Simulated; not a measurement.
# Te_Si in ThSiO4 (I4_1/amd), charge −1

One charge state (−1) of a substitutional impurity in ThSiO4 (I4_1/amd), run in a cell of 48 host atoms with 1 Si taken out and 1 Te put in.

Program: an electronic-structure code. Level of theory: plane-wave PAW DFT, PBEsol; relaxation and single points of a defect supercell at fixed charge in a uniform background. Results are calculated unless marked as measured.

## (1) The starting structure

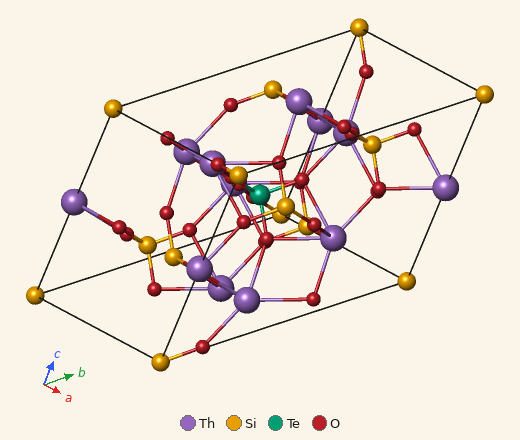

The starting structure, seen slightly off an axis (thorium purple, silicon orange, tellurium teal, oxygen red). Bonds to atoms that aren't drawn are left out. Some periodic images of atoms are drawn too.

The cell holds 48 atoms: 8 Th, 7 Si, 1 Te and 32 O. Cell: a = 9.515 Å, b = 9.515 Å, c = 10.083 Å, α = 58.0°, β = 58.0°, γ = 64.0°. It derives from ThSiO4 (space group I4_1/amd). Nearest the centre at fractional (0.500, 0.500, 0.500): Te11 at 0.00 Å, O18 at 1.64 Å, O31 at 1.64 Å, O34 at 1.64 Å, O47 at 1.64 Å, Th4 at 3.15 Å, Th2 at 3.15 Å, O38 at 3.49 Å. The cell carries charge −1.

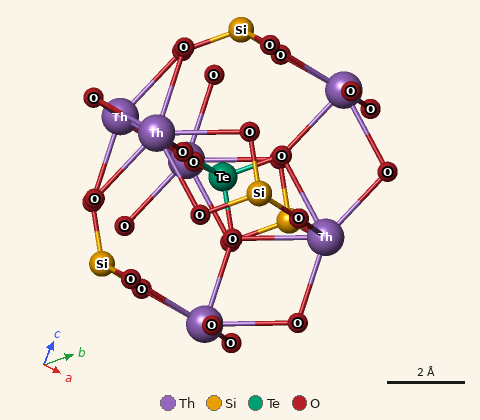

The atoms within 5 Å of the centre.

Screening for the image-charge correction: ε∞ = (3.70, 3.70, 3.93), ε0 = (13.47, 13.47, 11.97), from a response run on this crystal (DFPT, PBEsol) at that run's own cell.

The cell's shortest repeat is 9.5 Å.

Spin is on, and the cell's moment is fixed at 1 μB.

## (2) Geometry, PBEsol

Each atom starts 0.05 Å or so off its site in a random direction: a symmetric start keeps its symmetry, and would miss off-centre moves and Jahn–Teller distortions. Forces are taken at one point at (¼, ¼, ¼). The cell holds 1 electron more than the neutral one, with a uniform background that keeps it neutral on the whole. The electron count is odd, so at least one spin is unpaired; this run locks the moment at 1 μB.

The input, qm1_M1.relax/input.yaml:

```yaml
crystal:
  lattice:
    - [0.0, 7.12975487, 6.30160584]
    - [7.12975487, 0.0, 6.30160584]
    - [7.12975487, 7.12975487, 0.0]
  atoms:
    - { symbol: Th, position: [0.0, 0.0, 0.5] }
    - { symbol: Th, position: [0.25, 0.25, 0.75] }
    - { symbol: Th, position: [0.5, 0.5, 0.0] }
    - { symbol: Th, position: [0.75, 0.75, 0.25] }
    - { symbol: Th, position: [0.125, 0.625, 0.375] }
    - { symbol: Th, position: [0.375, 0.875, 0.625] }
    - { symbol: Th, position: [0.625, 0.125, 0.875] }
    - { symbol: Th, position: [0.875, 0.375, 0.125] }
    - { symbol: Si, position: [0.0, 0.0, 0.0] }
    - { symbol: Si, position: [0.25, 0.25, 0.25] }
    - { symbol: Si, position: [0.5, 0.5, 0.5] }
    - { symbol: Si, position: [0.75, 0.75, 0.75] }
    - { symbol: Si, position: [0.125, 0.625, 0.875] }
    - { symbol: Si, position: [0.375, 0.875, 0.125] }
    - { symbol: Si, position: [0.625, 0.125, 0.375] }
    - { symbol: Si, position: [0.875, 0.375, 0.625] }
    - { symbol: O, position: [0.24484005, 0.42207044, 0.25515995] }
    - { symbol: O, position: [0.49484005, 0.67207044, 0.50515995] }
    - { symbol: O, position: [0.74484005, 0.92207044, 0.75515995] }
    - { symbol: O, position: [0.99484005, 0.17207044, 0.00515995] }
    - { symbol: O, position: [0.11984005, 0.79707044, 0.70292956] }
    - { symbol: O, position: [0.36984005, 0.04707044, 0.95292956] }
    - { symbol: O, position: [0.61984005, 0.29707044, 0.20292956] }
    - { symbol: O, position: [0.86984005, 0.54707044, 0.45292956] }
    - { symbol: O, position: [0.04707044, 0.36984005, 0.63015995] }
    - { symbol: O, position: [0.29707044, 0.61984005, 0.88015995] }
    - { symbol: O, position: [0.54707044, 0.86984005, 0.13015995] }
    - { symbol: O, position: [0.79707044, 0.11984005, 0.38015995] }
    - { symbol: O, position: [0.17207044, 0.99484005, 0.82792956] }
    - { symbol: O, position: [0.42207044, 0.24484005, 0.07792956] }
    - { symbol: O, position: [0.67207044, 0.49484005, 0.32792956] }
    - { symbol: O, position: [0.92207044, 0.74484005, 0.57792956] }
    - { symbol: O, position: [0.07792956, 0.25515995, 0.24484005] }
    - { symbol: O, position: [0.32792956, 0.50515995, 0.49484005] }
    - { symbol: O, position: [0.57792956, 0.75515995, 0.74484005] }
    - { symbol: O, position: [0.82792956, 0.00515995, 0.99484005] }
    - { symbol: O, position: [0.20292956, 0.88015995, 0.29707044] }
    - { symbol: O, position: [0.45292956, 0.13015995, 0.54707044] }
    - { symbol: O, position: [0.70292956, 0.38015995, 0.79707044] }
    - { symbol: O, position: [0.95292956, 0.63015995, 0.04707044] }
    - { symbol: O, position: [0.13015995, 0.45292956, 0.86984005] }
    - { symbol: O, position: [0.38015995, 0.70292956, 0.11984005] }
    - { symbol: O, position: [0.63015995, 0.95292956, 0.36984005] }
    - { symbol: O, position: [0.88015995, 0.20292956, 0.61984005] }
    - { symbol: O, position: [0.00515995, 0.82792956, 0.17207044] }
    - { symbol: O, position: [0.25515995, 0.07792956, 0.42207044] }
    - { symbol: O, position: [0.50515995, 0.32792956, 0.67207044] }
    - { symbol: O, position: [0.75515995, 0.57792956, 0.92207044] }
  supercell: [1, 1, 1]
  defects: [{ substitution: { at: 10, symbol: Te } }]
total_charge: -1
basis:
  ecutwfc: 420
  xc_grid: 2
hamiltonian:
  xc: pbesol
kpoints:
  mp_grid: { grid: [1, 1, 1], shift: [0.25, 0.25, 0.25] }
magnetization:
  spin_polarized: true
  initial_magnetization: 1
  spin_locking: { lock_magnetization: hard }
scf:
  occupations: { method: fixed }
  max_iter: 60
output:
  forces: true
  charged_corrections: { epsilon: [3.7, 3.7, 3.93], static_epsilon: [13.47, 13.47, 11.97] }
relax:
  f_tol: 0.02
  max_steps: 80
  random_displacement: { amplitude: 0.05, seed: 2285 }
checkpoint:
  write: "../qm1_M1.relax.run"
  compress: false
  write_wavefunctions: true
  write_every: 100000
```

Launch:

```
> dft run input.yaml --threads 4 --pin off --max-ram 7536MiB --backend cpu --events-out ev --progress --plain --runs-dir out
```

Numbers of over 12 decimals in the logs are rounded to 6 here.

The program printed:

```text
[... repeated set-up lines and file paths are left out, and long positions are rounded to six places ...]
Engine: dft, aarch64-unknown-linux-gnu
Pseudopotentials: kind: paw
Pseudopotential: Th, paw, valence charge 12, recommended cutoff 420 eV (normal), Th.paw
Pseudopotential: Si, paw, valence charge 4, recommended cutoff 420 eV (normal), Si.paw
Pseudopotential: Te, paw, valence charge 16, recommended cutoff 420 eV (normal), Te.paw
Pseudopotential: O, paw, valence charge 6, recommended cutoff 420 eV (normal), O.paw
Functional definition: PBEsol
  exchange = pbesol_x
  correlation = pbesol_c
Crystal: 48 atoms, lattice volume = 640.664 Å³
Basis set: ecut = 420 eV, 12505 PW (Γ), exchange–correlation on 128×128×144 points (8 copies of the dense FFT grid, shifted against one another)
Bands: 215, of which v1, the nominal top of the filled ones, is band 167 counted from 1 (166 counted from 0)
Symmetry: 1 space group operations
k-points: 1
Non-local potential: Th, projectors of the file, l = 0: 3, l = 1: 2, l = 2: 2, l = 3: 3
Non-local potential: Si, projectors of the file, l = 0: 2, l = 1: 2, l = 2: 2
Non-local potential: Te, projectors of the file, l = 0: 2, l = 1: 2, l = 2: 2, l = 3: 2
Non-local potential: O, projectors of the file, l = 0: 2, l = 1: 2, l = 2: 1
PAW form: soft (Blöchl's): semilocal exchange-correlation on the pseudo side does not see the compensation charge
PAW frozen core: Th, regenerated for the run's functional, and the local potential with it (the file was generated under x = pbe(κ = 0.804, μ = 0.219515), c = pbe(β = 0.066725))
PAW frozen core: Si, regenerated for the run's functional, and the local potential with it (the file was generated under x = pbe(κ = 0.804, μ = 0.219515), c = pbe(β = 0.066725))
PAW frozen core: Te, regenerated for the run's functional, and the local potential with it (the file was generated under x = pbe(κ = 0.804, μ = 0.219515), c = pbe(β = 0.066725))
PAW frozen core: O, regenerated for the run's functional, and the local potential with it (the file was generated under x = pbe(κ = 0.804, μ = 0.219515), c = pbe(β = 0.066725))
PAW one-centre angular grid: Th, 590 points (default); XC on 64 Gauss nodes
PAW one-centre angular grid: Si, 110 points (default); XC on 64 Gauss nodes
PAW one-centre angular grid: Te, 590 points (default); XC on 64 Gauss nodes
PAW one-centre angular grid: O, 110 points (default); XC on 64 Gauss nodes
Initial density: superposition of atomic densities (chi_scale 0.1, normalization cell, long waves kept (reshape's long-wave potential 0.08 eV rms))
Starting moments: Σ|m| = 1 μB on 48 of 48 sites
Initial wavefunctions: pseudopotential atomic-orbital guess
Functional: x = pbesol(κ = 0.804, μ = 0.123457), c = pbesol(β = 0.046)
SCF iter   1: F=—  HF=-133714.462821 eV  |F-HF|=—  |Δ(HF+E_count)|=         —  Δρ=3.82e-2 (↑3.82e-2 ↓3.60e-2)  dr2=7.03e1  dr2_m=1.07e-1  M=1.000 μB ∫|m|=1.036 μB  β_m=0.30  ethr=3.10e-3  ⟨swp⟩=4.0  Hψ=1402  notcnv=0  defer=70
preconditioner: auto → Resta (q_TF=auto, 2.446 Å⁻¹)  ε∞=5.6  [insulator: Δε(μ)=0.067 eV  Ē_g=12.006 eV  n_scr=160 (ndim 8)  ℏωp=25.7 eV  f_vac=0.000  ε∞_Penn≈5.6]
spin=Collinear: Resta preconditioning applied to the charge; magnetization (m = ρ↑ − ρ↓) channel mixes plain (no charge-response kernel on spin).
SCF iter   2: F=—  HF=-133705.192578 eV  |F-HF|=—  |Δ(HF+E_count)|=    9.27e0  Δρ=2.75e-2 (↑2.75e-2 ↓2.59e-2)  dr2=3.81e1  dr2_m=6.18e-2  M=1.000 μB ∫|m|=1.030 μB  β_m=0.44  ethr=3.10e-3  ⟨swp⟩=3.0  Hψ=803  notcnv=0  defer=78
SCF iter   3: F=—  HF=-133700.113233 eV  |F-HF|=—  |Δ(HF+E_count)|=    5.08e0  Δρ=1.81e-2 (↑1.81e-2 ↓1.57e-2)  dr2=9.93e0  dr2_m=1.38e-1  M=1.000 μB ∫|m|=1.085 μB  β_m=0.51  ethr=3.10e-3  ⟨swp⟩=6.5  Hψ=873  notcnv=0  defer=82
SCF iter   4: F=—  HF=-133698.804443 eV  |F-HF|=—  |Δ(HF+E_count)|=    1.31e0  Δρ=1.51e-2 (↑1.51e-2 ↓7.69e-3)  dr2=5.35e0  dr2_m=1.94e-1  M=1.000 μB ∫|m|=1.095 μB  β_m=0.54  ethr=2.98e-3  ⟨swp⟩=4.0  Hψ=679  notcnv=0  defer=87
SCF iter   5: F=—  HF=-133698.361416 eV  |F-HF|=—  |Δ(HF+E_count)|=   4.43e-1  Δρ=6.19e-3 (↑6.19e-3 ↓4.90e-3)  dr2=1.67e0  dr2_m=1.25e-2  M=1.000 μB ∫|m|=1.087 μB  β_m=0.61  ethr=1.61e-3  ⟨swp⟩=7.5  Hψ=727  notcnv=0  defer=85
SCF iter   6: F=—  HF=-133698.245957 eV  |F-HF|=—  |Δ(HF+E_count)|=   1.15e-1  Δρ=1.10e-2 (↑1.10e-2 ↓2.60e-3)  dr2=2.01e0  dr2_m=2.00e-1  M=1.000 μB ∫|m|=1.088 μB  β_m=0.80  ethr=5.01e-4  ⟨swp⟩=5.0  Hψ=514  notcnv=0  defer=88
SCF iter   7: F=—  HF=-133698.197099 eV  |F-HF|=—  |Δ(HF+E_count)|=   4.89e-2  Δρ=5.00e-3 (↑5.00e-3 ↓2.00e-3)  dr2=4.14e-1  dr2_m=3.96e-2  M=1.000 μB ∫|m|=1.079 μB  β_m=0.90  ethr=5.01e-4  ⟨swp⟩=5.0  Hψ=448  notcnv=0  defer=90
SCF iter   8: F=—  HF=-133698.204764 eV  |F-HF|=—  |Δ(HF+E_count)|=   7.66e-3  Δρ=7.46e-3 (↑7.46e-3 ↓1.32e-3)  dr2=9.55e-1  dr2_m=8.15e-2  M=1.000 μB ∫|m|=1.086 μB  β_m=0.81  ethr=1.24e-4  ⟨swp⟩=7.0  Hψ=935  notcnv=0  defer=93  recentre
SCF iter   9: F=—  HF=-133698.171914 eV  |F-HF|=—  |Δ(HF+E_count)|=   3.28e-2  Δρ=1.76e-3 (↑1.76e-3 ↓1.05e-3)  dr2=6.81e-2  dr2_m=4.68e-3  M=1.000 μB ∫|m|=1.084 μB  β_m=0.68  ethr=1.24e-4  ⟨swp⟩=5.5  Hψ=668  notcnv=0  defer=93
SCF iter  10: F=—  HF=-133698.182834 eV  |F-HF|=—  |Δ(HF+E_count)|=   1.09e-2  Δρ=5.65e-3 (↑5.65e-3 ↓4.44e-4)  dr2=4.92e-1  dr2_m=5.17e-2  M=1.000 μB ∫|m|=1.098 μB  β_m=0.53  ethr=2.05e-5  ⟨swp⟩=6.0  Hψ=627  notcnv=0  defer=93  recentre
SCF iter  11: F=—  HF=-133698.167552 eV  |F-HF|=—  |Δ(HF+E_count)|=   1.53e-2  Δρ=1.28e-3 (↑1.28e-3 ↓2.29e-4)  dr2=3.31e-2  dr2_m=2.09e-3  M=1.000 μB ∫|m|=1.084 μB  β_m=0.53  ethr=2.05e-5  ⟨swp⟩=6.0  Hψ=606  notcnv=0  defer=93
SCF iter  12: F=—  HF=-133698.167120 eV  |F-HF|=—  |Δ(HF+E_count)|=   4.32e-4  Δρ=5.28e-4 (↑5.28e-4 ↓1.40e-4)  dr2=4.57e-3  dr2_m=4.09e-4  M=1.000 μB ∫|m|=1.089 μB  β_m=0.63  ethr=9.93e-6  ⟨swp⟩=3.0  Hψ=426  notcnv=0  defer=93
SCF iter  13: F=—  HF=-133698.168054 eV  |F-HF|=—  |Δ(HF+E_count)|=   9.34e-4  Δρ=2.66e-4 (↑2.66e-4 ↓8.41e-5)  dr2=1.34e-3  dr2_m=9.56e-5  M=1.000 μB ∫|m|=1.092 μB  β_m=0.66  ethr=1.37e-6  ⟨swp⟩=2.5  Hψ=438  notcnv=0  defer=93
SCF iter  14: F=—  HF=-133698.168034 eV  |F-HF|=—  |Δ(HF+E_count)|=   2.03e-5  Δρ=1.60e-4 (↑1.60e-4 ↓2.97e-5)  dr2=4.37e-4  dr2_m=3.88e-5  M=1.000 μB ∫|m|=1.093 μB  β_m=0.65  ethr=4.03e-7  ⟨swp⟩=2.5  Hψ=363  notcnv=0  defer=93
SCF iter  15: F=—  HF=-133698.168029 eV  |F-HF|=—  |Δ(HF+E_count)|=   5.07e-6  Δρ=2.23e-5 (↑2.23e-5 ↓1.23e-5)  dr2=7.36e-6  dr2_m=7.88e-7  M=1.000 μB ∫|m|=1.093 μB  β_m=0.69  ethr=3.00e-9  ⟨swp⟩=7.0  Hψ=1443  notcnv=0
[...]
relax step   8: F+E_penalty+E_count = -133710.71190434 eV  Δ(F+E_penalty+E_count) = -4.376e-2 eV  max|allowed force component| = 8.463e-2 eV/Å  Δτ_max = 0.0751 Å  (6 SCF iters, dr2 threshold 7.47e-5 eV, accepted)
relax step   9: F+E_penalty+E_count = -133710.72649334 eV  Δ(F+E_penalty+E_count) = -1.459e-2 eV  max|allowed force component| = 7.595e-2 eV/Å  Δτ_max = 0.0752 Å  (8 SCF iters, dr2 threshold 4.48e-7 eV, accepted)
relax step  10: F+E_penalty+E_count = -133710.73118259 eV  Δ(F+E_penalty+E_count) = -4.689e-3 eV  max|allowed force component| = 2.666e-1 eV/Å  Δτ_max = 0.1956 Å  (10 SCF iters, accepted)
relax step  11: F+E_penalty+E_count = -133710.74616468 eV  Δ(F+E_penalty+E_count) = -1.498e-2 eV  max|allowed force component| = 1.269e-1 eV/Å  Δτ_max = 0.1126 Å  (6 SCF iters, dr2 threshold 5.72e-5 eV, accepted)
relax step  12: F+E_penalty+E_count = -133710.63446518 eV  Δ(F+E_penalty+E_count) = +1.117e-1 eV  max|allowed force component| = 6.032e-1 eV/Å  Δτ_max = 0.2000 Å  (9 SCF iters, dr2 threshold 3.65e-6 eV, rejected (line search))
relax step  13: F+E_penalty+E_count = -133710.75790638 eV  Δ(F+E_penalty+E_count) = -1.174e-2 eV  max|allowed force component| = 5.487e-2 eV/Å  Δτ_max = 0.0403 Å  (10 SCF iters, accepted)
relax step  14: F+E_penalty+E_count = -133710.75777726 eV  Δ(F+E_penalty+E_count) = +1.291e-4 eV  max|allowed force component| = 7.112e-2 eV/Å  Δτ_max = 0.0175 Å  (7 SCF iters, dr2 threshold 5.63e-7 eV, rejected (line search))
relax step  15: F+E_penalty+E_count = -133710.75873314 eV  Δ(F+E_penalty+E_count) = -8.268e-4 eV  max|allowed force component| = 6.054e-2 eV/Å  Δτ_max = 0.0085 Å  (8 SCF iters, accepted)
relax step  16: F+E_penalty+E_count = -133710.75963154 eV  Δ(F+E_penalty+E_count) = -8.984e-4 eV  max|allowed force component| = 1.387e-2 eV/Å  Δτ_max = 0.0160 Å  (7 SCF iters, dr2 threshold 6.85e-7 eV, accepted)
iter 1 solved again at ethr=1.40e-11 eV; its pass at ethr=3.10e-3 eV (dr2=4.65e-8 eV) is discarded
SCF iter   1: F=—  HF=-133710.759632 eV  |F-HF|=—  |Δ(HF+E_count)|=         —  Δρ=1.41e-6 (↑1.30e-6 ↓1.41e-6)  dr2=4.59e-8  dr2_m=1.31e-9  M=1.000 μB ∫|m|=1.054 μB  β_m=0.30  ethr=1.40e-11  ⟨swp⟩=1.0  Hψ=992  notcnv=0  defer=84
iter 2 did not close the SCF: its close was put off for a magnetic moment that had not settled (scf_convergence_deferred on its scf_iter line)
SCF iter   2: F=-133710.759632 eV  HF=-133710.759632 eV  |F-HF|=1.56e-8  |Δ(HF+E_count)|=   8.18e-9  Δρ=9.82e-7 (↑8.93e-7 ↓9.82e-7)  dr2=2.52e-8  dr2_m=7.47e-10  M=1.000 μB ∫|m|=1.054 μB  β_m=0.61  ethr=1.38e-11  ⟨swp⟩=3.0  Hψ=777  notcnv=0
SCF iter   3: F=-133710.759632 eV  HF=-133710.759632 eV  |F-HF|=6.98e-10  |Δ(HF+E_count)|=   1.79e-8  Δρ=5.45e-7 (↑5.36e-7 ↓5.45e-7)  dr2=8.97e-9  dr2_m=6.43e-11  M=1.000 μB ∫|m|=1.054 μB  ethr=7.58e-12  ⟨swp⟩=1.5  Hψ=980  notcnv=0
SCF 17 converged in 3 iterations: F = -133710.759632 eV  dr2 = 8.97e-9
relax step  17: F+E_penalty+E_count = -133710.75963155 eV  Δ(F+E_penalty+E_count) = -1.045e-8 eV  max|allowed force component| = 1.387e-2 eV/Å  Δτ_max = 0.0000 Å  (3 SCF iters, accepted)
NSCF: frozen V_eff on 1 k-points
the band table was solved once a step of the walk had ended and its energy, with any forces and stress, was formed, with the checks that follow a solve (2130 applications of the Hamiltonian). They found nothing against the state; [...]
SCF converged after 3 iterations
Magnetization: 1.0000 μB (167.0000 up, 166.0000 down)
Absolute magnetization: 1.0616 μB (∫|ρ↑−ρ↓|, with the PAW one-centre terms)
Spin contamination: 0.0017 ħ² per cell (⟨S²⟩ above its minimum at these occupations)
Per-site moments (μB) at R_I (Å): [(0.000452731, 0.965658), (0.00309707, 0.942677), (0.000185688, 0.969197), [... 45 left out ...]
Free energy (F): -133710.759632 eV
Harris-Foulkes:  -133710.759632 eV  (|F-HF|=6.98e-10)
Internal energy: -133710.759632 eV  (E = F + TS)
E sigma→0 (E₀):  -133710.759632 eV
Fermi energy:    10.962693 (↑ 10.962693, ↓ 9.079479) eV
--- Per-component energies (eV) ---
  E_band       = -517.257267
  E_kinetic    = 8014.500098
  E_local      = -16693.087593  (includes V_loc(G=0)·N_el)
  E_nonlocal   = 2684.768333
  E_hartree    = 6159.705642
  E_xc         = -5978.157593
  E_vxc        = -4912.601875  (∫ρ·V_xc dr)
  E_paw        = -107951.423345  (= ΣΔE_a)
  E_vpaw       = -1930.327787  (= ΣTr[D̂ρ^β])
  E_aug_tail   = 0.079080  (compensation charges beyond the density's cutoff)
  E_ewald      = -19949.967836
  E_core_change = 2.823582  (= ΣΔE_core)
  E_smearing   = -0.000000  (= −TS)
  E_closure    = -0.000000  (closes the sum)
  E_deformation_potential = -17.879707  (in the stress; not in F)
  Σ components = -133710.759632   (vs F -133710.759632, Δ=0.00e0)
--- Forces (eV/Å), atoms counted from 1 ---
  atom   1  Th    -0.00826272     0.00642859    -0.00207381
  atom   2  Th    -0.00450837     0.00291010     0.00933307
  [... 1 atom left out ...]
  atom   4  Th    -0.00386278    -0.00577247    -0.00676183
  [... 6 atoms left out ...]
  atom  11  Te     0.00370125    -0.00320466    -0.00181617
  [... 6 atoms left out ...]
  atom  18  O     -0.00075248    -0.01386906     0.00400907
  [... 8 atoms left out ...]
  atom  27  O      0.00275142     0.00483628    -0.00108125
  [... 3 atoms left out ...]
  atom  31  O      0.00490188     0.00630079     0.00291113
  [... 2 atoms left out ...]
  atom  34  O      0.01317336     0.00435679    -0.00421352
  [... 3 atoms left out ...]
  atom  38  O      0.00337657     0.00006182    -0.00399593
  [... 2 atoms left out ...]
  atom  41  O     -0.00519740    -0.00398905     0.00039294
  [... 5 atoms left out ...]
  atom  47  O     -0.00793326     0.00086332    -0.00093248
  [... 1 atom left out ...]
  max |Σ_I F_I| component: 3.18e-5 eV/Å
--- Charged-cell corrections in eV (Makov–Payne, q = -1.000 e, ε = [13.470, 13.470, 11.970]) ---
  F (periodic)     = -133710.759632  (uncorrected; the corrections below are reported, never added to it)
  E_corr1          = +0.186262  (monopole, q²α_M/2ε̄L, of the cell on which ε is isotropic)
  F Makov-Payne    = -133710.573370  (F + E_corr1; no measured alignment; for a localised charge, not one spread in a band: unchecked)
  no potential alignment in this run, which stands beside a crystal: run the host's input off dft write-host-input, and read the two finished runs by dft place-levels (neither reads a slab, a wire or a sheet, whose cell leaves a vacuum)
--- Band table (eV) ---
  k-point 0 ↑: bands = ["-28.4612", "-28.3977", "-28.2594", "-28.2559", [... 207 left out ...] "14.3184", "14.3397", "14.3478", "14.3641"]
  k-point 0 ↓: bands = ["-28.4608", "-28.3975", "-28.2533", "-28.2498", [... 207 left out ...] "14.3252", "14.3433", "14.3537", "14.3697"]
--- Relaxed structure (17 steps of the walk, 15 accepted, 0 SCFs on fresh bases) ---
  F+E_penalty+E_count = -133710.75963155 eV   max|allowed force component| = 1.387e-2 eV/Å
  atoms:
    - { symbol: Th, position: [-0.001101, 0.002180, 0.499647] }
    - { symbol: Th, position: [0.243860, 0.238221, 0.757995] }
    [... 1 atom left out ...]
    - { symbol: Th, position: [0.762898, 0.757148, 0.241352] }
    [... 6 atoms left out ...]
    - { symbol: Te, position: [0.478090, 0.522996, 0.499597] }
    [... 6 atoms left out ...]
    - { symbol: O, position: [0.560847, 0.682843, 0.511661] }
    [... 8 atoms left out ...]
    - { symbol: O, position: [0.538459, 0.875019, 0.143490] }
    [... 3 atoms left out ...]
    - { symbol: O, position: [0.684750, 0.540864, 0.269559] }
    [... 2 atoms left out ...]
    - { symbol: O, position: [0.318073, 0.440282, 0.487686] }
    [... 3 atoms left out ...]
    - { symbol: O, position: [0.465999, 0.118445, 0.555267] }
    [... 2 atoms left out ...]
    - { symbol: O, position: [0.126045, 0.462661, 0.855815] }
    [... 5 atoms left out ...]
    - { symbol: O, position: [0.460084, 0.316507, 0.729707] }
    [... 1 atom left out ...]
```

Wall time 4 min (4 threads of Arm Neoverse V1, shared host); peak memory 1.8 GiB; 16 min of CPU time.

(Continued in part 2 of 3.)

[Logs are printed without paths, hosts, clocks, repeated set-up lines and the standing remarks that a program may print on its own settings, such as how far it seeks lower states.]

[Hosts, paths, dates, database ids (printed as entryN), source tags and the programs' standing remarks are cut or masked in the printed files.]

[A defect's name tells the site on which it was built; relaxed atoms can leave that site.]

[For some hosts the program warned that the k-mesh of the response run may be too coarse for force constants and the static dielectric constant; such warnings are not shown here.]
